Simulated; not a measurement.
# N-butyl-N-methylpyrrolidinium dicyanamide (C₁₁H₂₀N₄): one molecule under many settings, part 2 of 2

Gaussian basis; the settings change from run to run.

## Step 4: rPW86-PBE/def2-SVPD

Set apart from the defaults: atoms shaken by 0.03 Å, density fitting with def2-universal-jkfit, finite nuclei, a point charge of 0.50 e beside it.

in.yaml reads:

```yaml
crystal:
  periodic: [false, false, false]
  atoms:
    - {symbol: C, position_ang: [4.210044, 0.597059, -0.687167]}
    - {symbol: C, position_ang: [2.951894, -0.228241, -0.259257]}
    - {symbol: C, position_ang: [1.669817, 0.629645, -0.405295]}
    - {symbol: C, position_ang: [0.454691, -0.203774, 0.030507]}
    - {symbol: N, position_ang: [-0.867955, 0.521338, -0.047707]}
    - {symbol: C, position_ang: [-0.867603, 1.740736, 0.794964]}
    - {symbol: C, position_ang: [-1.986265, -0.456922, 0.420867]}
    - {symbol: C, position_ang: [-3.171003, -0.292873, -0.539309]}
    - {symbol: C, position_ang: [-2.440056, -0.126904, -1.902840]}
    - {symbol: C, position_ang: [-1.293389, 0.789703, -1.571021]}
    - {symbol: H, position_ang: [4.155603, 0.954248, -1.769966]}
    - {symbol: H, position_ang: [5.121659, 0.061192, -0.577882]}
    - {symbol: H, position_ang: [4.347700, 1.496155, -0.066791]}
    - {symbol: H, position_ang: [2.904426, -1.105132, -0.906388]}
    - {symbol: H, position_ang: [3.060159, -0.559320, 0.776644]}
    - {symbol: H, position_ang: [1.603622, 0.960695, -1.458242]}
    - {symbol: H, position_ang: [1.778664, 1.534549, 0.192968]}
    - {symbol: H, position_ang: [0.621554, -0.428002, 1.125975]}
    - {symbol: H, position_ang: [0.409429, -1.163661, -0.469084]}
    - {symbol: H, position_ang: [-0.714600, 1.394738, 1.822045]}
    - {symbol: H, position_ang: [-1.945335, 2.166552, 0.792965]}
    - {symbol: H, position_ang: [-0.199454, 2.462396, 0.393622]}
    - {symbol: H, position_ang: [-1.558686, -1.505467, 0.328029]}
    - {symbol: H, position_ang: [-2.139396, -0.263121, 1.484229]}
    - {symbol: H, position_ang: [-3.745968, 0.689399, -0.262248]}
    - {symbol: H, position_ang: [-3.852097, -1.143396, -0.487261]}
    - {symbol: H, position_ang: [-2.143072, -1.126499, -2.192001]}
    - {symbol: H, position_ang: [-3.069731, 0.297106, -2.685042]}
    - {symbol: H, position_ang: [-1.479568, 1.857409, -1.674852]}
    - {symbol: H, position_ang: [-0.337033, 0.640382, -2.170092]}
    - {symbol: N, position_ang: [-0.395323, -0.065779, 3.339515]}
    - {symbol: C, position_ang: [-0.277325, -1.197283, 3.147069]}
    - {symbol: N, position_ang: [-0.104809, -2.468900, 2.950875]}
    - {symbol: C, position_ang: [-0.187631, -2.963307, 1.759011]}
    - {symbol: N, position_ang: [-0.263630, -3.404848, 0.688014]}
basis:
  gaussian: {orbitals: def2-SVPD, fitting: {mean_field: def2-universal-jkfit}, nuclear_model: gaussian, point_charges: [{charge: 0.50, position_ang: [9.685, 0.003, -0.761]}]}
hamiltonian: {xc: {name: rPW86-PBE}}
scf: {omitted_lower_state_checks: [starts]}
output: {forces: true}
```

The run is started by

```sh
$ dft run in.yaml --threads 2 --pin off --events-out ev --progress --plain --max-ram 22528MiB --backend cuda --devices 0, --max-vram 18GiB
```

What it wrote:

```text
Functional definition: rPW86-PBE
  name "rPW86-PBE"
  cite "Murray, Lee & Langreth, J. Chem. Theory Comput. 5, 2754 (2009) doi:10.1021/ct900365q"
  cite "Perdew, Burke & Ernzerhof, Phys. Rev. Lett. 77, 3865 (1996) doi:10.1103/PhysRevLett.77.3865"
  parent pbe
  exchange = rpw86_x
  correlation = pbe_c
these checks for a lower state are left out or cut short: starts
1493 factors; integrals over basis functions are off by at most 2.7e-1 eV
mean field evaluation 1: about -17685.7652 eV, gradient 1.2e2 eV
mean field evaluation 2: about -17605.6517 eV, gradient 1.9e2 eV
mean field evaluation 4: about -17716.5970 eV, gradient 2.6e1 eV
mean field evaluation 8: about -17718.1931 eV, gradient 1.1e0 eV
mean field evaluation 16: about -17718.1949 eV, gradient 1.6e-3 eV
mean field -17718.19488752 eV, -651.1316522925 hartree, gradient 4.3e-5 eV, S^2 0.000000; 0 other end points of the search recorded, 0 dependent functions left out
the calculation of the forces begins
reference -17718.19508308 eV, -651.1316594793 hartree; 57, 57 occupied and 403, 403 virtual orbitals, 1493 factors
Total energy: -17718.19508308 eV, -651.1316594793 hartree
Atom 0 at     4.210044     0.597059    -0.687167 Å, force    -1.295498     0.868390    -0.770330 eV/Å
Atom 1 at     2.951894    -0.228241    -0.259257 Å, force     0.667999     1.291514    -0.571798 eV/Å
Atom 2 at     1.669817     0.629645    -0.405295 Å, force     0.122716    -0.784382    -0.443071 eV/Å
Atom 3 at     0.454691    -0.203774     0.030507 Å, force     1.121024     0.869079     1.484860 eV/Å
Atom 4 at    -0.867955     0.521338    -0.047707 Å, force    -1.087041    -1.105743    -1.477911 eV/Å
Atom 5 at    -0.867603     1.740736     0.794964 Å, force    -3.045140    -0.063613     0.316731 eV/Å
Atom 6 at    -1.986265    -0.456922     0.420867 Å, force     0.390555    -1.141781    -0.081864 eV/Å
Atom 7 at    -3.171003    -0.292873    -0.539309 Å, force    -0.032022     2.284469     0.573875 eV/Å
Atom 8 at    -2.440056    -0.126904    -1.902840 Å, force    -0.819554     0.107234     0.967031 eV/Å
Atom 9 at    -1.293389     0.789703    -1.571021 Å, force     2.597250    -0.070258    -0.044845 eV/Å
Atom 10 at     4.155603     0.954248    -1.769966 Å, force    -0.098783    -0.398218     0.932994 eV/Å
Atom 11 at     5.121659     0.061192    -0.577882 Å, force     1.134174    -1.045355     0.076095 eV/Å
Atom 12 at     4.347700     1.496155    -0.066791 Å, force    -0.235950     0.206709     0.118800 eV/Å
Atom 13 at     2.904426    -1.105132    -0.906388 Å, force    -0.206058    -0.459239    -0.119005 eV/Å
Atom 14 at     3.060159    -0.559320     0.776644 Å, force     0.039652    -0.187665     0.323914 eV/Å
Atom 15 at     1.603622     0.960695    -1.458242 Å, force    -0.099488    -0.018148    -0.067879 eV/Å
Atom 16 at     1.778664     1.534549     0.192968 Å, force     0.001062     0.314735     0.348903 eV/Å
Atom 17 at     0.621554    -0.428002     1.125975 Å, force    -0.382538     0.134050    -0.811530 eV/Å
Atom 18 at     0.409429    -1.163661    -0.469084 Å, force    -0.315692    -0.395000    -0.492692 eV/Å
Atom 19 at    -0.714600     1.394738     1.822045 Å, force     0.639843     0.187998     0.375232 eV/Å
Atom 20 at    -1.945335     2.166552     0.792965 Å, force     1.425081    -0.429045    -0.220256 eV/Å
Atom 21 at    -0.199454     2.462396     0.393622 Å, force     0.912558     0.870863    -0.218641 eV/Å
Atom 22 at    -1.558686    -1.505467     0.328029 Å, force    -0.326632     0.863089     0.054815 eV/Å
Atom 23 at    -2.139396    -0.263121     1.484229 Å, force    -0.280221     0.064256     0.184681 eV/Å
Atom 24 at    -3.745968     0.689399    -0.262248 Å, force     0.591468    -1.483995    -0.475889 eV/Å
Atom 25 at    -3.852097    -1.143396    -0.487261 Å, force    -0.206716    -0.185856    -0.018227 eV/Å
Atom 26 at    -2.143072    -1.126499    -2.192001 Å, force     0.534764    -0.504989    -0.453140 eV/Å
Atom 27 at    -3.069731     0.297106    -2.685042 Å, force    -0.241560     0.125676    -0.289691 eV/Å
Atom 28 at    -1.479568     1.857409    -1.674852 Å, force    -0.528494     0.357464     0.195443 eV/Å
Atom 29 at    -0.337033     0.640382    -2.170092 Å, force    -1.013346    -0.138435     0.415143 eV/Å
Atom 30 at    -0.395323    -0.065779     3.339515 Å, force    -0.516928     4.126260     0.767650 eV/Å
Atom 31 at    -0.277325    -1.197283     3.147069 Å, force     0.518896    -3.522599    -0.359354 eV/Å
Atom 32 at    -0.104809    -2.468900     2.950875 Å, force     0.084828    -0.087373     0.909632 eV/Å
Atom 33 at    -0.187631    -2.963307     1.759011 Å, force     0.129116     0.595109     1.782434 eV/Å
Atom 34 at    -0.263630    -3.404848     0.688014 Å, force    -0.183711    -1.237557    -2.919309 eV/Å
Dipole moment:    -0.572472     1.599505    -1.664677 e Å
Checks for a lower state left out: starts
```

Run time: 8.5 s. Hardware: 1 × H100 (card shared with other runs) with 2 threads of AMD EPYC 7R13, shared host.

Largest force 4.229 eV/Å, dipole 11.42 D.

## Step 5: wB97/6-31G

Set apart from the defaults: multiplicity 3, a grid of angular degree 47, a point charge of 0.50 e beside it.

in.yaml reads:

```yaml
crystal:
  periodic: [false, false, false]
  atoms:
    - {symbol: C, position_ang: [4.206935, 0.593530, -0.687513]}
    - {symbol: C, position_ang: [2.958549, -0.184872, -0.271712]}
    - {symbol: C, position_ang: [1.668218, 0.640419, -0.402792]}
    - {symbol: C, position_ang: [0.473257, -0.185721, 0.051100]}
    - {symbol: N, position_ang: [-0.888426, 0.482926, -0.072857]}
    - {symbol: C, position_ang: [-0.929841, 1.727908, 0.768133]}
    - {symbol: C, position_ang: [-1.983518, -0.483593, 0.425915]}
    - {symbol: C, position_ang: [-3.155828, -0.262687, -0.515320]}
    - {symbol: C, position_ang: [-2.447589, -0.117712, -1.866412]}
    - {symbol: C, position_ang: [-1.253889, 0.778696, -1.535860]}
    - {symbol: H, position_ang: [4.146704, 0.926041, -1.745950]}
    - {symbol: H, position_ang: [5.119342, -0.027038, -0.584507]}
    - {symbol: H, position_ang: [4.347468, 1.500188, -0.061479]}
    - {symbol: H, position_ang: [2.864403, -1.109667, -0.882680]}
    - {symbol: H, position_ang: [3.059721, -0.531818, 0.780017]}
    - {symbol: H, position_ang: [1.558625, 0.976356, -1.458597]}
    - {symbol: H, position_ang: [1.767581, 1.559491, 0.213748]}
    - {symbol: H, position_ang: [0.569042, -0.426107, 1.126402]}
    - {symbol: H, position_ang: [0.399005, -1.149182, -0.491446]}
    - {symbol: H, position_ang: [-0.662691, 1.435614, 1.809131]}
    - {symbol: H, position_ang: [-1.956454, 2.135739, 0.735760]}
    - {symbol: H, position_ang: [-0.224442, 2.471282, 0.356870]}
    - {symbol: H, position_ang: [-1.579533, -1.513481, 0.324160]}
    - {symbol: H, position_ang: [-2.150092, -0.278418, 1.498879]}
    - {symbol: H, position_ang: [-3.728617, 0.654882, -0.261166]}
    - {symbol: H, position_ang: [-3.859593, -1.115923, -0.479259]}
    - {symbol: H, position_ang: [-2.100331, -1.110292, -2.218945]}
    - {symbol: H, position_ang: [-3.076875, 0.322928, -2.663618]}
    - {symbol: H, position_ang: [-1.515258, 1.851619, -1.598884]}
    - {symbol: H, position_ang: [-0.366828, 0.603696, -2.169247]}
    - {symbol: N, position_ang: [-0.420130, -0.062328, 3.370209]}
    - {symbol: C, position_ang: [-0.257833, -1.227911, 3.173627]}
    - {symbol: N, position_ang: [-0.076728, -2.503832, 2.960471]}
    - {symbol: C, position_ang: [-0.195422, -2.973841, 1.740793]}
    - {symbol: N, position_ang: [-0.308942, -3.396893, 0.633008]}
basis:
  gaussian: {orbitals: 6-31G, final_grid: {core_spheres: 20, valence_spheres: 16, degree: 47}, point_charges: [{charge: 0.50, position_ang: [8.779, 0.985, -0.078]}]}
magnetization: {spin_polarized: true, initial_magnetization: 2}
hamiltonian: {xc: {name: wB97}}
scf: {omitted_lower_state_checks: [starts]}
output: {forces: true}
```

Same command.

What it wrote:

```text
Functional definition: wB97
  name "wB97"
  cite "Chai & Head-Gordon, J. Chem. Phys. 128, 084106 (2008) doi:10.1063/1.2834918"
  cite "Becke, J. Chem. Phys. 107, 8554 (1997) doi:10.1063/1.475007"
  parameter omega = 0.4/bohr
  parameter cx1 = 1.13116
  parameter cx2 = -2.74915
  parameter cx3 = 12.0900
  parameter cx4 = -5.71642
  parameter css1 = -2.55352
  parameter css2 = 11.8926
  parameter css3 = -26.9452
  parameter css4 = 17.0927
  parameter cos1 = 3.99051
  parameter cos2 = -17.0066
  parameter cos3 = 1.07292
  parameter cos4 = 8.88211
  # The coefficients of nought are those of the uniform gas.
  exchange = spin_sum(e_x_unif_sr(omega)*poly(b97_u_x, 1, cx1, cx2, cx3, cx4)) + exact_x_lr(omega)
  correlation = spin_sum(e_c_pw_same_spin*poly(b97_u_same, 1, css1, css2, css3, css4))
      + integral(e_c_pw_opposite_spin*poly(b97_u_opposite, 1, cos1, cos2, cos3, cos4))
these checks for a lower state are left out or cut short: starts
3267 factors; their error is unknown
1022 factors; integrals over basis functions are off by at most 1.4e-5 eV
mean field evaluation 1: about -17669.3284 eV, gradient 3.9e1 eV
mean field evaluation 2: about -17669.0387 eV, gradient 4.4e1 eV
mean field evaluation 4: about -17676.9210 eV, gradient 3.1e0 eV
mean field evaluation 8: about -17677.0389 eV, gradient 5.7e-1 eV
mean field evaluation 16: about -17677.2275 eV, gradient 3.1e-1 eV
mean field evaluation 32: about -17677.2409 eV, gradient 1.5e-5 eV
mean field -17677.24087284 eV, -649.6266200128 hartree, gradient 2.9e-6 eV, S^2 2.014619; 0 other end points of the search recorded, 0 dependent functions left out
the calculation of the forces begins
reference -17677.24086152 eV, -649.6266195967 hartree; 58, 56 occupied and 117, 119 virtual orbitals, 3267 factors
Total energy: -17677.24086152 eV, -649.6266195967 hartree
Atom 0 at     4.206935     0.593530    -0.687513 Å, force     0.385059     0.350748    -0.169259 eV/Å
Atom 1 at     2.958549    -0.184872    -0.271712 Å, force    -0.084206    -0.612160     0.222867 eV/Å
Atom 2 at     1.668218     0.640419    -0.402792 Å, force     0.035766     0.639003    -0.246344 eV/Å
Atom 3 at     0.473257    -0.185721     0.051100 Å, force    -0.114687    -0.602234     0.297268 eV/Å
Atom 4 at    -0.888426     0.482926    -0.072857 Å, force    -0.051480    -0.015375    -0.271904 eV/Å
Atom 5 at    -0.929841     1.727908     0.768133 Å, force     0.005808     0.322768     0.306974 eV/Å
Atom 6 at    -1.983518    -0.483593     0.425915 Å, force     0.239363    -0.407082     0.536373 eV/Å
Atom 7 at    -3.155828    -0.262687    -0.515320 Å, force    -0.538801     0.006607     0.095403 eV/Å
Atom 8 at    -2.447589    -0.117712    -1.866412 Å, force    -0.118814    -0.194050    -0.497440 eV/Å
Atom 9 at    -1.253889     0.778696    -1.535860 Å, force     0.402439     0.429191    -0.211079 eV/Å
Atom 10 at     4.146704     0.926041    -1.745950 Å, force    -0.013824    -0.151423     0.411205 eV/Å
Atom 11 at     5.119342    -0.027038    -0.584507 Å, force    -0.356410     0.152331    -0.035254 eV/Å
Atom 12 at     4.347468     1.500188    -0.061479 Å, force    -0.117409    -0.340171    -0.210092 eV/Å
Atom 13 at     2.864403    -1.109667    -0.882680 Å, force     0.057692     0.375709     0.195454 eV/Å
Atom 14 at     3.059721    -0.531818     0.780017 Å, force    -0.025909     0.167818    -0.384181 eV/Å
Atom 15 at     1.558625     0.976356    -1.458597 Å, force     0.056981    -0.140543     0.377938 eV/Å
Atom 16 at     1.767581     1.559491     0.213748 Å, force    -0.026216    -0.344121    -0.193863 eV/Å
Atom 17 at     0.569042    -0.426107     1.126402 Å, force     0.054863     0.062866    -0.321854 eV/Å
Atom 18 at     0.399005    -1.149182    -0.491446 Å, force     0.077883     0.332966     0.116251 eV/Å
Atom 19 at    -0.662691     1.435614     1.809131 Å, force    -0.084520     0.226061    -0.417958 eV/Å
Atom 20 at    -1.956454     2.135739     0.735760 Å, force     0.371826    -0.145027     0.033885 eV/Å
Atom 21 at    -0.224442     2.471282     0.356870 Å, force    -0.271059    -0.261491     0.168359 eV/Å
Atom 22 at    -1.579533    -1.513481     0.324160 Å, force    -0.255034     0.446259    -0.012803 eV/Å
Atom 23 at    -2.150092    -0.278418     1.498879 Å, force    -0.011763    -0.041698    -0.416640 eV/Å
Atom 24 at    -3.728617     0.654882    -0.261166 Å, force     0.226475    -0.340354    -0.091156 eV/Å
Atom 25 at    -3.859593    -1.115923    -0.479259 Å, force     0.304214     0.334614    -0.033593 eV/Å
Atom 26 at    -2.100331    -1.110292    -2.218945 Å, force    -0.144491     0.350694     0.128849 eV/Å
Atom 27 at    -3.076875     0.322928    -2.663618 Å, force     0.234067    -0.158600     0.351732 eV/Å
Atom 28 at    -1.515258     1.851619    -1.598884 Å, force     0.059945    -0.384289     0.025643 eV/Å
Atom 29 at    -0.366828     0.603696    -2.169247 Å, force    -0.368968     0.008871     0.223605 eV/Å
Atom 30 at    -0.420130    -0.062328     3.370209 Å, force    -1.081279     6.603889     0.939402 eV/Å
Atom 31 at    -0.257833    -1.227911     3.173627 Å, force     1.119828    -5.805422    -0.133984 eV/Å
Atom 32 at    -0.076728    -2.503832     2.960471 Å, force    -0.262575    -0.136325    -1.145497 eV/Å
Atom 33 at    -0.195422    -2.973841     1.740793 Å, force     0.750993     0.449052     3.893595 eV/Å
Atom 34 at    -0.308942    -3.396893     0.633008 Å, force    -0.461949    -1.171913    -3.543075 eV/Å
Dipole moment:    -0.570593     1.602054    -1.809476 e Å
Checks for a lower state left out: starts
```

Wall time 17 s (1 × H100 (card shared with other runs) with 2 threads of AMD EPYC 7R13, shared host); peak host memory 1.2 GiB.

Largest force 6.757 eV/Å, dipole 11.93 D, ⟨S²⟩ 2.015.

## Step 6: The runs in one table

```csv
level,charge,multiplicity,geometry,functions,energy (eV),time
BLYP/6-31G*,0,1,relaxed,265,-17685.035,4.7 s
revPBE/def2-SVP,0,1,shaken,310,-17656.485,3.9 s
rPW86-PBE/def2-SVPD,0,1,"shaken, point charge",460,-17718.195,8.5 s
wB97/6-31G,0,3,"relaxed, point charge",175,-17677.241,17 s
```

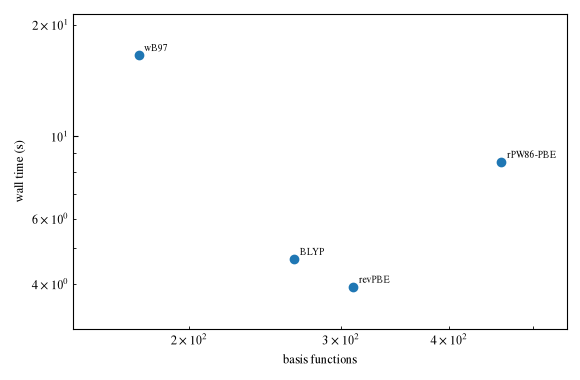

Wall time against the number of basis functions (shared host).

## Step 7: What came out

What follows sums up all 2 parts.

```
quantity                   value
    runs                       4
quickest  revPBE/def2-SVP, 3.9 s
 slowest        wB97/6-31G, 17 s
```

The runs differ in state or geometry as well as level, so their energies can't be set against each other. Run time spans a factor of 4, from revPBE/def2-SVP to wB97/6-31G. The jobs differ in tasks and options as well as level. At the PBE-D4/def2-SVP geometry and in the same state, runs without warnings or point charges leave forces up to 0.80 eV/Å (BLYP/6-31G*), against 80.6 eV/Å where the atoms were moved.
